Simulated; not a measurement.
# Hg_i in Al₂HgS₄: formation energy and charge states

A Hg interstitial, placed in a void with 7 neighbours (Hg_i) in Al₂HgS₄ (Fd3̄m), in a supercell of 56 atoms. The energies are PBEsol results of an electronic-structure code. Formation energies are given with chemical potentials of the pure elements. For Hg this is the Hg-rich limit, where the defect costs the least; other conditions shift all charge states alike. The solid line is the lowest formation energy, dotted lines continue each charge state, and the slope is the charge.

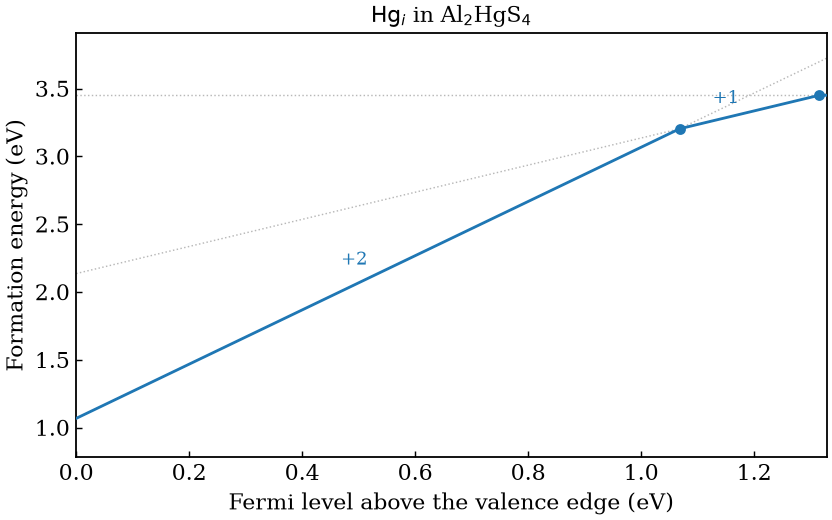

From the valence edge to the conduction edge the lowest charge state goes +2 → +1 → 0. The transition levels are ε(+2/+1) = 1.07 eV and ε(+1/0) = 1.32 eV, counted from the valence edge. ε(+1/0) lies so close to a band edge that a cell of 56 atoms can't tell it from a shallow level. The range of +1 is narrower than the shift that the finite-size corrections give these levels, so it is uncertain.

Charge states from +2 to −1 were run. In charge state −1 carriers would sit in a band of the host, so it is left out. Only this site was run; in some charge states another one may be lower. The corrections for finite cell size reach 1.36 eV. The gap of 1.33 eV is that of PBEsol, which is as a rule too small; with a hybrid functional levels can move by several tenths of an eV too. Whether Al₂HgS₄ takes this structure at room conditions isn't tested here.

Unless a measurement is named, the values are calculated.

Wall times in the study that this comes from, which may hold more runs than are used here, all on 4 threads of Arm Neoverse V1, shared host:

| run | level | formula | atoms | charge | k-mesh | cutoff | runs | wall time |
| --- | --- | --- | --- | --- | --- | --- | --- | --- |
| relaxation of atoms | PBEsol, spin-polarised | Al16Hg9S32 | 57 | -1 | 1×1×1 | 420 eV | 1 | 5.3 min |
| relaxation of atoms | PBEsol | Al16Hg9S32 | 57 | 0 | 1×1×1 | 420 eV | 1 | 2.8 min |
| relaxation of atoms | PBEsol, spin-polarised | Al16Hg9S32 | 57 | +1 | 1×1×1 | 420 eV | 1 | 6 min |
| relaxation of atoms | PBEsol | Al16Hg9S32 | 57 | +2 | 1×1×1 | 420 eV | 1 | 4.5 min |
| relaxation of atoms | PBEsol | Al2HgS4 | 56 | 0 | 1×1×1 | 420 eV | 1 | 26 s |
| SCF and bands | PBEsol | Al2HgS4 | 14 | 0 | 5×5×5 | 420 eV | 2 | 40 s each |
| SCF and fields at the nuclei, from a saved state | PBEsol, spin-polarised | Al16Hg9S32 | 57 | -1 | 2×2×2 | 420 eV | 1 | 3.8 min |
| SCF, from a saved state | PBEsol | Al16Hg9S32 | 57 | 0 | 2×2×2 | 420 eV | 4 | 79 to 95 s each |
| SCF and fields at the nuclei, from a saved state | PBEsol, spin-polarised | Al16Hg9S32 | 57 | +1 | 2×2×2 | 420 eV | 1 | 3.7 min |
| SCF, from a saved state | PBEsol | Al16Hg9S32 | 57 | +2 | 2×2×2 | 420 eV | 1 | 1.7 min |
| SCF | PBEsol | Al2HgS4 | 56 | 0 | 2×2×2 | 420 eV | 1 | 27 s |
| place-levels (post-processing) | PBEsol | Al16Hg9S32 | 57 | 0 | – | – | 1 | 0.54 s |

Each time is that of one step. Some steps read the files of earlier runs, which need not all be listed here.
